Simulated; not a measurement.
**Bands by layer and vacuum level of bilayer Bi2Te3**

Wanted: the bands by layer, the work function or ionisation potential, and valence spectra of bilayer Bi2Te3.

Main program and level: unnamed code; DFT, PBEsol, plane-wave PAW, default files, scalar-relativistic, in the first sound run; inputs show where later runs differ.

## Step 1: The structure

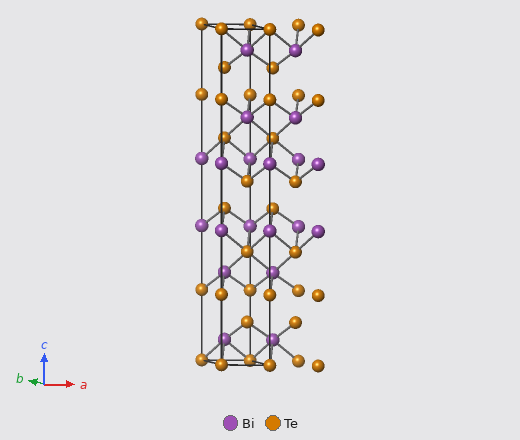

The cell as given, slightly off an axis (bismuth purple, tellurium orange). 2×1×1 cells are drawn. This picture shows the conventional cell, with its axes. Bonds to atoms that aren't drawn are left out. Some periodic images of atoms are drawn too.

## Step 2: The crystal that the slab is cut from

The crystal itself, as given and without relaxation, is the reference for what the surface changes.

Input file input.yaml:

```yaml
crystal:
  lattice:
    - [2.193, 1.2661291403, 10.1656666667]
    - [-2.193, 1.2661291403, 10.1656666667]
    - [0.0, -2.5322582807, 10.1656666667]
  atoms:
    - { symbol: Bi, position: [0.6, 0.6, 0.6] }
    - { symbol: Bi, position: [0.4, 0.4, 0.4] }
    - { symbol: Te, position: [0.7905, 0.7905, 0.7905] }
    - { symbol: Te, position: [0.2095, 0.2095, 0.2095] }
    - { symbol: Te, position: [0.0, 0.0, 0.0] }
kpoints:
  mp_grid: { grid: [8, 8, 8] }
scf:
  occupations: { method: fermi_dirac, width: 0.02 }
  n_extra_bands: 12
hamiltonian:
  xc: pbesol
  pseudopotentials: { kind: paw }
output:
  forces: true
  stress: true
  efg: { contact_densities: true }
  dos:
    projected: true
    de: 0.05
    e_range: [-30, 12]
    nscf_kmesh: { grid: [10, 10, 10] }
```

Command:

```console
$ dft run input.yaml --threads 4 --pin off --max-ram 12288MiB --backend cpu --events-out ev --progress --plain --runs-dir out
```

Numbers of over 12 decimals in the logs are rounded to 6 here.

Output:

```text
basis.fft_grid_basis auto: the FFT boxes are laid along the combinations [[1, 0, -1], [0, 1, -1], [0, 0, 1]] of the cell's own vectors, 4.386, 4.386 and 10.476 Å long. The dense box has 30×30×72 points. Along the cell's own vectors, as sized, it would have 72×72×72, 5.76 times as many. Of the 12 symmetry operations that the crystal satisfies within crystal.symmetry.tolerance (time reversal apart; of a slab, those tha [...]
scf.n_extra_bands = 12 over 39 filled bands (N_el = 78.0): the run solves 51 bands
Te, Bi: output.efg is read without spin–orbit coupling, which moves field gradients at and beside such atoms by some per cent and up to a factor of two; PAW files take it under magnetization.noncollinear and magnetization.spin_orbit
Engine: dft, x86_64-unknown-linux-gnu
Pseudopotentials: kind: paw
Pseudopotential: Bi, paw, valence charge 15, recommended cutoff 420 eV (normal), Bi.paw
Pseudopotential: Te, paw, valence charge 16, recommended cutoff 420 eV (normal), Te.paw
Functional definition: PBEsol
  exchange = pbesol_x
  correlation = pbesol_c
Crystal: 5 atoms, lattice volume = 169.357 Å³
Basis set: ecut = 420 eV, 3345 PW (Γ), FFT grids on a1−a3, a2−a3, a3, exchange–correlation on 60×60×144 points (8 copies of the dense FFT grid, shifted against one another)
Bands: 51, of which v1, the nominal top of the filled ones, is band 39 counted from 1 (38 counted from 0)
Symmetry: 12 space group operations
Space group: R-3m (ITA 166), of the structure as read, at distance tolerance 5.5e-5 Å
k-points: 65 of 512
Non-local potential: Bi, projectors of the file, l = 0: 2, l = 1: 2, l = 2: 2, l = 3: 2
Non-local potential: Te, projectors of the file, l = 0: 2, l = 1: 2, l = 2: 2, l = 3: 2
PAW form: soft (Blöchl's): semilocal exchange-correlation on the pseudo side does not see the compensation charge
PAW frozen core: Bi, regenerated for the run's functional, and the local potential with it (the file was generated under x = pbe(κ = 0.804, μ = 0.219515), c = pbe(β = 0.066725))
PAW frozen core: Te, regenerated for the run's functional, and the local potential with it (the file was generated under x = pbe(κ = 0.804, μ = 0.219515), c = pbe(β = 0.066725))
PAW one-centre angular grid: Bi, 590 points (default); XC on 64 Gauss nodes
PAW one-centre angular grid: Te, 590 points (default); XC on 64 Gauss nodes
Initial density: superposition of atomic densities (neutral atoms: chi_scale 0, normalization atom), corrected by the library's trained network
Initial wavefunctions: pseudopotential atomic-orbital guess
Functional: x = pbesol(κ = 0.804, μ = 0.123457), c = pbesol(β = 0.046)
SCF iter   1: F=—  HF=-45189.660452 eV  |F-HF|=—  |Δ(HF+E_count)|=         —  Δρ=2.00e-3  dr2=1.21e-2  ethr=1.77e-3  ⟨swp⟩=8.7  Hψ=15250  notcnv=0  defer=47
preconditioner: auto → Resta (q_TF=auto, 2.398 Å⁻¹)  ε∞=3.4  [insulator: Δε(μ)=0.224 eV  Ē_g=9.779 eV  σ=0.020 eV  W_gap=0.99  n_scr=42 (ndim 8)  ℏωp=15.1 eV  f_vac=0.015  D(μ)=0.00/eV (n_scr^D=0)  ε∞_Penn≈3.4]
SCF iter   2: F=—  HF=-45189.653695 eV  |F-HF|=—  |Δ(HF+E_count)|=   6.76e-3  Δρ=1.05e-3  dr2=2.23e-3  ethr=1.56e-5  ⟨swp⟩=2.9  Hψ=6147  notcnv=0  defer=310
SCF iter   3: F=—  HF=-45189.653480 eV  |F-HF|=—  |Δ(HF+E_count)|=   2.15e-4  Δρ=4.26e-4  dr2=9.68e-4  ethr=2.86e-6  ⟨swp⟩=2.0  Hψ=5070  notcnv=0  defer=310
SCF iter   4: F=—  HF=-45189.653459 eV  |F-HF|=—  |Δ(HF+E_count)|=   2.12e-5  Δρ=1.85e-4  dr2=1.03e-4  ethr=1.24e-6  ⟨swp⟩=1.6  Hψ=3200  notcnv=0  defer=310
SCF iter   5: F=—  HF=-45189.653468 eV  |F-HF|=—  |Δ(HF+E_count)|=   8.89e-6  Δρ=7.29e-5  dr2=1.15e-5  ethr=1.32e-7  ⟨swp⟩=2.3  Hψ=4437  notcnv=0  defer=310
SCF iter   6: F=—  HF=-45189.653489 eV  |F-HF|=—  |Δ(HF+E_count)|=   2.12e-5  Δρ=1.58e-5  dr2=6.65e-7  ethr=1.47e-8  ⟨swp⟩=2.0  Hψ=3637  notcnv=0  defer=310
SCF iter   7: F=-45189.653489 eV  HF=-45189.653489 eV  |F-HF|=1.12e-8  |Δ(HF+E_count)|=   5.30e-7  Δρ=3.29e-6  dr2=2.79e-8  ethr=1.28e-10  ⟨swp⟩=13.3  Hψ=18233  notcnv=0
SCF 1 converged in 7 iterations: F = -45189.653489 eV  dr2 = 2.79e-8
  greatest PAW one-centre occupation: 0.998 electrons in one spin orbital (limit 2), on the Te atom at site 3 (counted from 0), in its partial waves of l = 2
NSCF: frozen V_eff on 116 k-points
SCF converged after 7 iterations
Free energy (F): -45189.653489 eV
Harris-Foulkes:  -45189.653489 eV  (|F-HF|=1.12e-8)
Internal energy: -45189.653486 eV  (E = F + TS)
E sigma→0 (E₀):  -45189.653488 eV
Entropy (-TS):   -0.000003 eV (-0.001 meV/atom)
Fermi energy:    9.274621 eV
--- Per-component energies (eV) ---
  E_band       = -1000.086761
  E_kinetic    = 1145.413806
  E_local      = -6874.496554  (includes V_loc(G=0)·N_el)
  E_nonlocal   = 202.627423
  E_hartree    = 3421.304107
  E_xc         = -671.409542
  E_vxc        = -601.475830  (∫ρ·V_xc dr)
  E_paw        = -34772.371485  (= ΣΔE_a)
  E_vpaw       = -1714.762596  (= ΣTr[D̂ρ^β])
  E_aug_tail   = -0.001520  (compensation charges beyond the density's cutoff)
  E_ewald      = -7642.023672
  E_core_change = 1.303950  (= ΣΔE_core)
  E_smearing   = -0.000003  (= −TS)
  E_closure    = 0.000000  (closes the sum)
  Σ components = -45189.653489   (vs F -45189.653489, Δ=0.00e0)
--- Forces (eV/Å), atoms counted from 1 ---
  atom   1  Bi     0.00000000     0.00000000    -0.04900914
  atom   2  Bi     0.00000000    -0.00000000     0.04900914
  atom   3  Te     0.00000000     0.00000000    -0.11946016
  atom   4  Te    -0.00000000    -0.00000000     0.11946016
  atom   5  Te    -0.00000000    -0.00000000    -0.00000000
  max |Σ_I F_I| component: 1.39e-17 eV/Å
--- Stress (GPa, compression-positive) ---
       -0.494581       0.000000      -0.000000
        0.000000      -0.494581       0.000000
       -0.000000       0.000000      -0.801411
  P = ⅓ Tr σ = -0.5969 GPa (-5.969 kbar)
--- PAW observables at the nuclei: V_zz in 10²¹ V/m², potentials from the cell's mean, atoms counted from 1 ---
  atom   1  Bi V_zz =    +2.715790   η = 0.0000   by run symmetry: allowed
            electrostatic potential = -17828.902714 V   contact ρ = 17884136.176526 e/Å³
  atom   2  Bi V_zz =    +2.715790   η = 0.0000   by run symmetry: allowed
            electrostatic potential = -17828.902714 V   contact ρ = 17884136.176526 e/Å³
  atom   3  Te V_zz =    +0.749835   η = 0.0000   by run symmetry: allowed
            electrostatic potential = -8648.718192 V   contact ρ = 1466681.439645 e/Å³
  atom   4  Te V_zz =    +0.749835   η = 0.0000   by run symmetry: allowed
            electrostatic potential = -8648.718192 V   contact ρ = 1466681.439645 e/Å³
  atom   5  Te V_zz =    +9.768137   η = 0.0000   by run symmetry: allowed
            electrostatic potential = -8648.902996 V   contact ρ = 1466664.546911 e/Å³
--- Band table (eV; the first three rows and the last of 65) ---
  k-point 0: bands = [... 35 lower, 7.4640, 8.3061, 8.3061, 9.1563, 9.3928, 9.7990, 9.7990, 11.1023, ... 8 higher]
  k-point 1: bands = [... 35 lower, 7.8223, 8.0381, 8.2443, 8.3995, 10.2993, 10.4274, 10.5382, 10.9851, ... 8 higher]
  k-point 2: bands = [... 35 lower, 7.1201, 8.1907, 8.2852, 8.5412, 10.1462, 10.5669, 10.6144, 11.6481, ... 8 higher]
  k-point 64: bands = [... 35 lower, 7.7568, 8.0122, 8.0122, 8.6956, 9.9751, 10.2867, 10.2867, 10.7936, ... 8 higher]
```

It took 20 s on 4 threads of Intel Xeon Platinum 8223CL at 3.00GHz (Skylake/Cascade Lake), shared host; peak memory 0.89 GiB.

In the SCF lines HF is the Harris–Foulkes energy and dr2 the Hartree energy of the density residual, in eV; the loop may stop once dr2 is under the threshold and the program's other checks hold. Hψ counts applications of the Hamiltonian.

This step gave:

```yaml
free_energy: -45189.6535 eV
fermi_energy: 9.275 eV
symmetry_operations: 12
pressure: -0.5969 GPa
gap_on_the_k_mesh: 0.2365 eV
zero_of_energy: valence-band maximum
share_of_occupied_states_in_no_projected_shell: 0.0037 of the occupied states in the window
```

Maxima picked by a test of local sharpness, so broad peaks and shoulders can be missing; peaks within 0.45 eV of a curve's cut are left out. Valence peaks, by row:

| photon energy (eV) | binding energy (eV) | height (% of the maximum within 13 eV) | main shell | its share (%) |
| --- | --- | --- | --- | --- |
| 21.2 | 2.982 | 99.48 | Te 5p | 63.97 |
| 21.2 | 0.9817 | 100 | Te 5p | 88.56 |
| 60 | 23.13 | 9659 | Bi 5d | 100 |
| 60 | 10.78 | 98.42 | Te 5s | 59.63 |
| 60 | 3.032 | 100 | Bi 6p | 48.55 |
| 60 | 0.9817 | 79.13 | Te 5p | 61.34 |
| 1487 | 23.13 | 1158 | Bi 5d | 99.96 |
| 1487 | 10.78 | 78.58 | Te 5s | 74.17 |
| 1487 | 2.982 | 87.58 | Te 5p | 70.98 |
| 1487 | 0.9317 | 100 | Te 5p | 86.57 |
| 5415 | 23.13 | 931.3 | Bi 5d | 99.95 |
| 5415 | 10.78 | 100 | Te 5s | 71.88 |
| 5415 | 2.982 | 88.33 | Te 5p | 56.99 |
| 5415 | 0.9317 | 89.49 | Te 5p | 78.34 |
| 9252 | 23.13 | 566.3 | Bi 5d | 99.92 |
| 9252 | 10.78 | 100 | Te 5s | 71.49 |
| 9252 | 2.982 | 72.14 | Te 5p | 49.16 |
| 9252 | 0.9317 | 68.72 | Te 5p | 71.87 |

The spectra weight each projected shell by its atomic cross section (Dirac–Hartree–Slater) and angular factor, for linear light with the analyser at 10° from the polarisation. Broadening, on top of any smearing of the DOS itself: a Gaussian of 0.6 eV and a Lorentzian of 0.05 eV plus 0.05 times the binding energy (full widths), Fermi edge at 20 K. Curves are cut 10 eV under the photon energy, above any shell that the free atom's threshold puts out of reach, or at the lower edge of the window: 11.2 eV at 21.2 eV, 24.6 eV at 60 eV, 24.6 eV at 1486.7 eV, 24.6 eV at 5414.7 eV and 24.6 eV at 9251.7 eV. Dipole terms alone, which is rough above 3 keV; no background, satellites or final-state effects.

Share of each shell in the spectrum's area (%), by photon energy:

| shell | 21.2 eV | 60 eV | 1486.7 eV | 5414.7 eV | 9251.7 eV |
| --- | --- | --- | --- | --- | --- |
| Bi 6s | 2.5 | 0.1 | 2.7 | 5.0 | 8.0 |
| Bi 6p | 28.8 | 0.8 | 2.2 | 4.0 | 5.6 |
| Bi 5d | 0.0 | 97.4 | 79.4 | 73.4 | 64.6 |
| Te 5s | 0.3 | 0.9 | 6.2 | 8.8 | 12.7 |
| Te 5p | 68.4 | 0.8 | 9.5 | 8.9 | 9.1 |

[end of part 1 of 3]

[Logs are printed without paths, hosts, clocks, repeated set-up lines and the standing remarks that a program may print on its own settings, such as how far it seeks lower states.]

[Hosts, paths, dates, database ids (printed as entryN), source tags and the programs' standing remarks are cut or masked in the printed files.]

[Maps of the electrostatic potential energy from the program leave out the sawtooth potential of an applied field or a dipole correction, so their vacuum need not be flat; work functions include it.]
